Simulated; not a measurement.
# RaF₂: infrared lines

RaF₂ in the cubic space group Fm3̄m, with a = 6.368 Å. Zone-centre modes computed with PBEsol by linear response. Each line is drawn with a width of 8 cm⁻¹, chosen for the plot; the lines are those of transverse modes, and the longitudinal ones of polar modes lie higher.

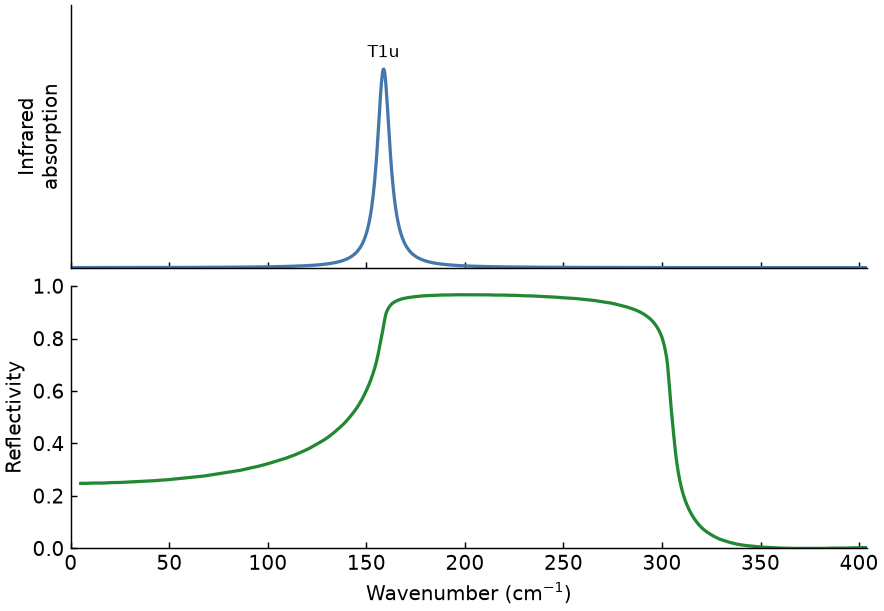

The primitive cell has three atoms, so there are 6 optical modes at the zone centre; they fall on two frequencies. Only the T1u mode at 158.7 cm⁻¹ shows in the infrared spectrum. The vibrations raise the dielectric constant from 2.43 (electrons alone) to 8.91. By the Lyddane–Sachs–Teller relation the longitudinal partner of the single infrared mode then lies at 304 cm⁻¹. More than 80 % of the light is reflected from about 155 to 300 cm⁻¹: the reststrahlen band. The reflectivity treats each mode as an oscillator whose damping is assumed to be 2 % of its frequency.

The run (DFPT phonons, PBEsol, RaF2, 3 atoms, k-mesh 6×6×6, cutoff 540 eV) took 4 s on 1 × NVIDIA GB200 with 16 threads of Arm Neoverse V2, shared host.
